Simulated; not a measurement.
# FeCl$_{2}$: single-point calculation

FeCl$_{2}$, multiplicity 5, computed with UKS PBEsol-d4/pcseg-2.

Some settings of this run were made unusual or wrong on purpose. The geometry comes from this level: PBE-D4/def2-TZVP.

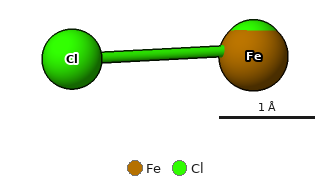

Figure 1. The structure as given in the input (ball-and-stick view, seen at a tilt). Sticks mark near contacts.

### Input file
```yaml
crystal:
  periodic: [false, false, false]
  atoms:
    - {symbol: Fe, position_ang: [0.011779, 0.006462, 0.010227]}
    - {symbol: Cl, position_ang: [-0.063764, 0.000558, 2.095195]}
    - {symbol: Cl, position_ang: [0.061779, 0.056462, 0.010227]}
basis:
  gaussian: {orbitals: pcseg-2}
magnetization: {spin_polarized: true, initial_magnetization: 4}
hamiltonian: {xc: {name: PBEsol}, dispersion: d4}
scf: {lower_state_search: light}
```

Command:
```bash
dft run in.yaml --threads 4 --pin off --events-out ev --progress --plain --max-ram 3916MiB
```

### The program's output
```
Functional definition: PBEsol
  name "PBEsol"
  cite "Perdew et al., Phys. Rev. Lett. 100, 136406 (2008) doi:10.1103/PhysRevLett.100.136406"
  cite "Perdew, Burke & Ernzerhof, Phys. Rev. Lett. 77, 3865 (1996) doi:10.1103/PhysRevLett.77.3865"
  parent pbesol
  exchange = pbesol_x
  correlation = pbesol_c
950 factors; their error is unknown
mean field evaluation 1: about -6116.7181 eV, gradient 4.7e2 eV
mean field evaluation 2: about -4661.1847 eV, gradient 5.2e2 eV
mean field evaluation 4: about -5883.3300 eV, gradient 3.7e2 eV
mean field evaluation 8: about -6430.0664 eV, gradient 3.6e0 eV
mean field evaluation 16: about -6432.2515 eV, gradient 1.4e0 eV
mean field evaluation 32: about -6430.5745 eV, gradient 3.4e-5 eV
mean field evaluation 64: about -6429.7804 eV, gradient 1.3e1 eV
mean field evaluation 96: about -6431.0009 eV, gradient 1.7e-1 eV
a density is far from that of the atoms, so the factors are made again for it
1098 factors; integrals over basis functions are off by at most 1.8e-4 eV
mean field -6432.24956105 eV, -236.3808114332 hartree, gradient 2.7e-5 eV, S^2 6.002854; 0 other end points of the search recorded, 0 dependent functions left out
reference -6432.24959316 eV, -236.3808126131 hartree; 32, 28 occupied and 92, 96 virtual orbitals, 1098 factors
Total energy: -6432.28536266 eV, -236.3821271181 hartree
```

### Outcome

| quantity | value |
| --- | --- |
| outcome | converged |
| total energy | −6432.2854 eV |
| mean-field energy | −6432.2496 eV |
| dispersion energy | −0.0358 eV |
| ⟨S²⟩ | 6.003 |
| SCF solution under orbital rotations | stable |
| hardware | 4 threads of Arm Neoverse V2, 23 GiB of memory available, shared host |
| wall time | 11 s (CPU time 40 s) |
| peak memory | 0.31 GiB |

This input holds a deliberate fault: two atoms are placed far too close. The run converged all the same; its numbers are those of the faulty input and shouldn't be used.
